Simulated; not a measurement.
# Bilayer TiSe₂: bands and energy distribution curves

Two sheets of TiSe₂, cut from the crystal (space group P3̄m1), with relaxed atoms (a = 3.519 Å in the plane). On the left, the states along lines of the zone; on the right, cuts at fixed wave vector, each scaled to its own maximum. Calculated with the r²SCAN functional (a plane-wave cutoff of 500 eV and 12 × 12 × 1 k-points). Zero is the Fermi level.

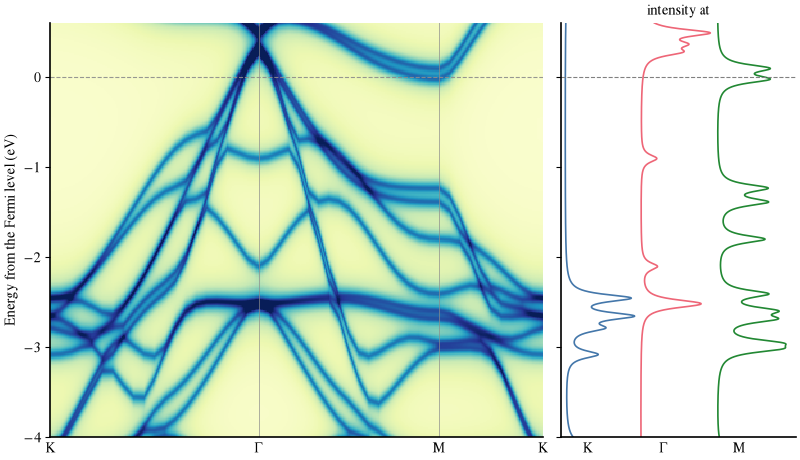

Bands cross the Fermi level on this path, so the sheet is a metal in this calculation. The curve at K has its uppermost filled peaks at −2.46 and −2.66 eV.

For this picture levels are drawn 100 meV wide (full width at half height), and joined by number between the computed points, so a crossing can look like a narrow gap; dark means much weight. No photoemission matrix elements are included. Photoemission itself sees only the part below zero. The real material distorts into a charge-density wave below some temperature, which this small cell can't hold. Counted by oxidation states this would be a semiconductor: r²SCAN makes gaps too small and may have closed this one, or nearly so. Spin–orbit coupling is left out.

Run time: 17 s on 4 threads of Intel Xeon at 2.60GHz (Ice Lake), shared host (SCF, states at listed k-points, fields at the nuclei and DOS, r2SCAN, TiSe2, 6 atoms, k-mesh 12×12×1, cutoff 500 eV).
